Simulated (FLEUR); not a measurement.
**MnAs: two couplings from three orders, and a test**

Can a spin model with two couplings foretell the energy of a further order of MnAs?

Calculated with FLEUR MaX-R8.1; PBE; all-electron FLAPW, Dirac cores, scalar-relativistic bands.

**Measured values to reproduce.**

For MnAs, hexagonal NiAs-type (stoichiometric single crystal from earlier work, 0 K), “Tunable Second-Order Structural Transition in As-Deficient MnAs” (2024, arxiv:2408.07781) quotes earlier work: moment (saturation moment per Mn at 0 K, earlier single crystal) 3.4 ± 0.03 μB [literature value quoted from ref. [15]; 0 K value is necessarily extrapolated].

The database entry behind the starting cell differs from later determinations by our own check (0.1 to 0.3 % short, probably kX units), so it need not match the best structure at ambient conditions.

**1. Starting point**

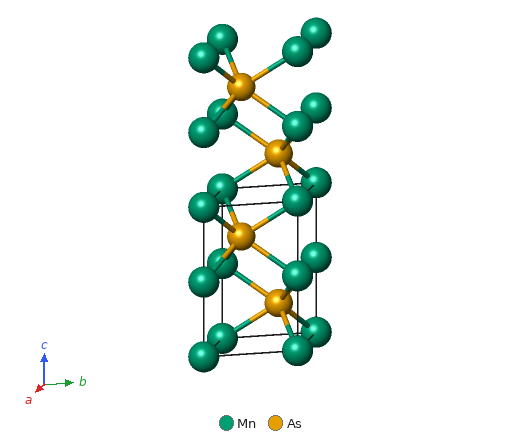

The starting structure, seen slightly off an axis (manganese teal, arsenic orange). 1×1×2 cells are drawn. Bonds to atoms that aren't drawn are left out. Some periodic images of atoms are drawn too.

**2. The parallel order**

All energies count from this run.

inpgen writes inp.xml from crystal.txt; cutoffs, mixing, functional, smearing and local orbitals are then set in the file. The k list default-1 (kpts.xml, not shown) is a Γ-centred 10×10×6 mesh; where the ranks do not divide the number of points, some are split in two of half the weight.

Contents of inp.xml:

```
<?xml version="1.0" encoding="UTF-8" standalone="no"?>
<fleurInput fleurInputVersion="0.39">
   <comment>
      MnAs
   </comment>
   <calculationSetup>
      <cutoffs Kmax="3.6" Gmax="10.8" GmaxXC="10.8" numbands="0"/>
      <scfLoop itmax="90" minDistance="0.00002" maxIterBroyd="15" imix="Anderson" alpha="0.05" precondParam="0.0" spinf="2.0" sdNocoIR="T"/>
      <coreElectrons ctail="T" frcor="F" kcrel="0" coretail_lmax="0"/>
      <xcFunctional name="pbe" relativisticCorrections="F"/>
      <magnetism jspins="2"/>
      <soc l_soc="F" theta="0.0" phi="0.0" spav="F"/>
      <expertModes spex="0" secvar="F"/>
      <geometryOptimization l_f="F" forcealpha="1.0" forcemix="BFGS" epsdisp="0.00001" epsforce="0.00001"/>
      <ldaU l_linMix="F" mixParam="0.05" spinf="1.0"/>
   </calculationSetup>
   <cell>
      <bzIntegration valenceElectrons="60.0" mode="hist" fermiSmearingEnergy="0.00183747">
         <kPointListSelection listName="default-1"/>
         <xi:include xmlns:xi="http://www.w3.org/2001/XInclude" href="kpts.xml"> </xi:include>
      </bzIntegration>
      <xi:include xmlns:xi="http://www.w3.org/2001/XInclude" href="sym.xml"> </xi:include>
      <bulkLattice scale="1.0">
         <bravaisMatrix>
            <row-1>    7.0108839222282047     0.0000000000188973     0.0000000000000000</row-1>
            <row-2>   -3.5054419611141023     6.0716035796279417     0.0000000000000000</row-2>
            <row-3>    0.0000000000000000     0.0000000000000000    10.7544313750985996</row-3>
         </bravaisMatrix>
      </bulkLattice>
   </cell>
   <atomSpecies>
      <species name="Manganese 3.501" element="Mn" atomicNumber="25">
         <mtSphere radius="2.37" gridPoints="783" logIncrement="0.016"/>
         <atomicCutoffs lmax="8" lnonsphr="6"/>
         <electronConfig flipSpins="F">
            <coreConfig>(1s1/2) (2s1/2) (2p1/2) (2p3/2)</coreConfig>
            <valenceConfig>(3s1/2) (3p1/2) (3p3/2) (4s1/2) (3d3/2) (3d5/2)</valenceConfig>
            <stateOccupation state="(3d3/2)" spinUp="1.2505" spinDown="0.7495"/>
            <stateOccupation state="(3d5/2)" spinUp="3.0" spinDown="0.0"/>
         </electronConfig>
         <energyParameters s="4" p="4" d="3" f="4"/>
         <lo type="SCLO" l="0" n="3" eDeriv="0"/>
         <lo type="SCLO" l="1" n="3" eDeriv="0"/>
      </species>
      <species name="Arsenic (As)" element="As" atomicNumber="33">
         <mtSphere radius="2.37" gridPoints="783" logIncrement="0.016"/>
         <atomicCutoffs lmax="8" lnonsphr="6"/>
         <electronConfig flipSpins="F">
            <coreConfig>(1s1/2) (2s1/2) (2p1/2) (2p3/2) (3s1/2) (3p1/2) (3p3/2)</coreConfig>
            <valenceConfig>(4s1/2) (3d3/2) (3d5/2) (4p1/2) (4p3/2)</valenceConfig>
            <stateOccupation state="(4p1/2)" spinUp="0.500000" spinDown="0.500000"/>
            <stateOccupation state="(4p3/2)" spinUp="1.000000" spinDown="1.000000"/>
         </electronConfig>
         <energyParameters s="4" p="4" d="3" f="4"/>
      </species>
   </atomSpecies>
   <atomGroups>
      <atomGroup species="Manganese 3.501">
         <relPos label="                   1">.0000000000 .0000000000 .0000000000</relPos>
         <relPos label="                   2">.0000000000 .0000000000 1.000/2.000</relPos>
         <force calculate="T" relaxXYZ="TTT"/>
      </atomGroup>
      <atomGroup species="Arsenic (As)">
         <relPos label="                   3">1.000/3.000 -1.000/3.000 1.000/4.000</relPos>
         <relPos label="                   4">-1.000/3.000 1.000/3.000 -1.000/4.000</relPos>
         <force calculate="T" relaxXYZ="TTT"/>
      </atomGroup>
   </atomGroups>
   <output dos="F" band="F" slice="F">
      <bandDOS minEnergy="-.5*Htr" maxEnergy="0.5*Htr" sigma="0.015" storeEVData="T"/>
      <plotting iplot="0" polar="F">
         <plot TwoD="T" vec1="  1.0  0.0  0.0" vec2="  0.0  1.0  0.0" vec3="  0.0  0.0  1.0" zero="  0.0  0.0  0.0" file="plot"/>
      </plotting>
      <moessbauerParams electricFieldGradient="F" isomerShift="F" coreHyperfine="F" valenceHyperfine="F"/>
   </output>
</fleurInput>
```

Contents of crystal.txt:

```
MnAs
&input film=F cartesian=F /
3.70999999998  0.00000000001  0.00000000000
-1.85499999999  3.21295424802  0.00000000000
0.00000000000  0.00000000000  5.69100000000
1.8897261246
1.0 1.0 1.0

4
25 0.00000000000  0.00000000000  0.00000000000 : 3.501
25 0.00000000000  0.00000000000  0.50000000000 : 3.501
33 0.33333333333  0.66666666667  0.25000000000
33 0.66666666667  0.33333333333  0.75000000000

&kpt div1=10 div2=10 div3=6 gamma=T /
```

Launch:

```
OMP_NUM_THREADS=1 inpgen -f crystal.txt > inpgen.log  # inp.xml is then edited as shown
OMP_NUM_THREADS=1 mpirun -n 4 fleur_MPI > fleur.log
```

Log:

```text
Welcome to FLEUR        (www.flapw.de)
      MaX-Release 8.1          (www.max-centre.eu)

 ========== k-point set info ==========
 Selected k-point list: default-1
 k-point list type: mesh
 10 x 10 x 6
 Number of k points: 56

 [... set-up left out ...]
 Iteration:     1   Distance:       7.29151268 me/bohr^3
 Iteration:     2   Distance:       6.18987757 me/bohr^3
 Iteration:     3   Distance:       4.93036874 me/bohr^3
 Iteration:     4   Distance:       2.06696185 me/bohr^3
 Iteration:     5   Distance:       1.70638630 me/bohr^3
[...]
<sumOfEigenvalues value="    -3950.8197379194">
               <coreElectrons value="-3906.1291030451"/>
               <valenceElectrons value="-44.6906348743"/>
            </sumOfEigenvalues>
         [... left out ...]
            <freeEnergy value="-6839.4994151563"/>
            <extrapolationTo0K value="-6839.4990908108"/>
         </totalEnergy>
         <densityConvergence units="me/bohr^3">
            <chargeDensity spin="1" distance="0.0000048433"/>
            <chargeDensity spin="2" distance="0.0000096935"/>
            <overallChargeDensity distance="0.0000087078"/>
            <spinDensity distance="0.0000126103"/>
         </densityConvergence>
      </iteration>
```

Run time: 28 s. Hardware: 4 MPI ranks of Intel Xeon 6975P-C (Granite Rapids), shared host; peak memory 0.27 GiB; 1.8 min of CPU time.

Spin moment in the muffin-tin sphere by atom:

```csv
atom,spin moment in the muffin-tin sphere (μB)
Mn1,3.35
Mn2,3.35
As3,-0.15
As4,-0.15
```

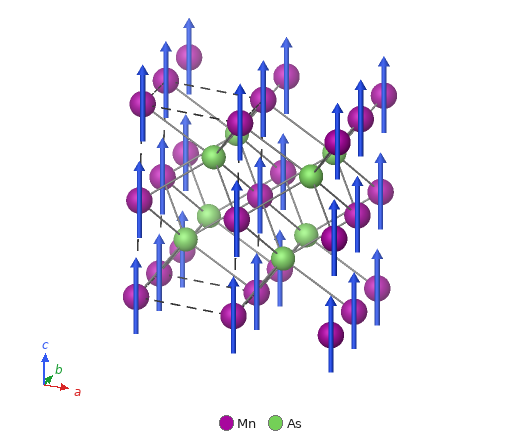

Spin moment in the muffin-tin sphere as arrows, the longest 3.35 μB. Up and down stand for the sign. Arrows give size and sign along the axis of quantisation, drawn up and down the page. Bonds to atoms that aren't drawn are left out. 2×2×1 cells are drawn. Some periodic images of atoms are drawn too.

Read from the output:

* free energy: -186112.2603 eV
* program's band gap on this mesh (in a metal only a level spacing): 0.002881 eV
* magnetization: 6.556 μB
* final state: ferromagnetic, with opposed induced moments

After 22 cycles the largest moment stands at 3.35 μB.

**3. The orders used for the fit**

The other orders were run with the same settings, on meshes that hold the same points. Free energies are divided by the number of Mn atoms; q is in fractions of the reciprocal vectors of the first run's cell.

```
              order  atoms     mesh  free energy (eV)    eV per Mn  largest moment (μB)
               F ++      4  10×10×6      -186112.2603  -93056.1302                 3.35
              AF +-      4  10×10×6      -186112.0281  -93056.0141                 3.17
AF q=(0,1/2,0) +-+-      8   10×5×6      -372224.1561  -93056.0390                 3.13
```

**4. Counting neighbours**

With E = −Σ J e_i·e_j over ordered pairs of unit vectors, turning a neighbour from parallel to opposed costs 2J a Mn atom. So an order lies 2 Σ n J over the parallel one, n being the opposed neighbours in each shell.

```csv
shell,distance (Å),neighbours,opposed in AF +-,"opposed in AF q=(0,0,1/2) +-+-","opposed in AF q=(0,1/2,0) +-+-","opposed in AF q=(0,1/2,0) +--+"
J1,2.85,2,2,1,0,2
J2,3.71,6,0,0,4,4
J3,4.68,12,12,6,8,4
```

Only J1 and J2 are kept.

**5. Solving**

```
2 × 2 × J1 = +116.1 meV    (AF +-)
2 × 4 × J2 = +91.1 meV    (AF q=(0,1/2,0) +-+-)
J1 = +29.02 meV
J2 = +11.39 meV
```

**6. The test**

The couplings now give the orders that were left out:

```
2 × 1 × (+29.02) = +58.0 meV    (AF q=(0,0,1/2) +-+-)
2 × 2 × (+29.02) + 2 × 4 × (+11.39) = +207.2 meV    (AF q=(0,1/2,0) +--+)
```

The runs themselves:

| order | atoms | mesh | free energy (eV) | eV per Mn | largest moment (μB) | over the parallel order (meV) | foretold (meV) |
| --- | --- | --- | --- | --- | --- | --- | --- |
| AF q=(0,0,1/2) +-+- | 8 | 10×10×3 | -372224.3560 | -93056.0890 | 3.24 | +41.2 | +58.0 |
| AF q=(0,1/2,0) +--+ | 8 | 10×5×6 | -372224.1437 | -93056.0359 | 3.31 | +94.2 | +207.2 |

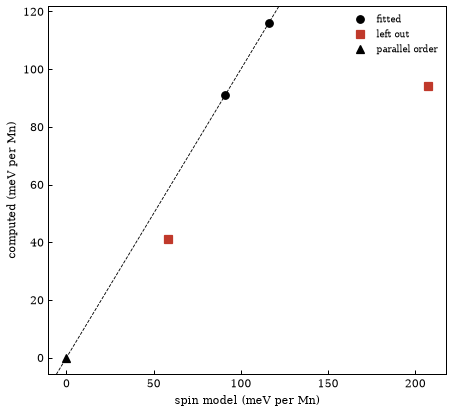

Computed energies of the orders against the model; the dashed line marks agreement.

**7. What came out**

| Quantity | Value |
| --- | --- |
| J1 (Mn–Mn at 2.85 Å) | 29.0 meV |
| J2 (Mn–Mn at 3.71 Å) | 11.4 meV |
| largest miss on the orders left out | 113 meV |

What this shows: The model misses the 2 orders left out by 113 meV at most, 97 % of the largest distance from the parallel order, so it fails: these couplings alone don't describe the crystal. The largest moments of the orders differ by 6.6 % of the greatest. Shells that were dropped are folded into the couplings or show in the miss. A measured saturation moment is set beside the net spin moment of the cell, divided by the number of magnetic atoms; the orbital part is not in it.

Comparison with the measured values:

```
        quantity  measured            PBE
moment (Mn) (μB)       3.4  3.28 (-3.6 %)
```

Measured values from arxiv:2408.07781 (2024).

How well it matches: The moment is off by -3.6 %. No cell relaxation is part of this session.

[Logs and program files are shortened in this print: banners, set-up blocks, solver, clock and traceback lines can be left out without a mark of their own.]

[Logs are printed without paths, hosts, clocks, repeated set-up lines and the standing remarks that a program may print on its own settings, such as how far it seeks lower states.]

[Hosts, paths, dates, database ids (printed as entryN), source tags and the programs' standing remarks are cut or masked in the printed files.]

[Where a cell is said to come from a database of computed structures, the database is the Materials Project.]
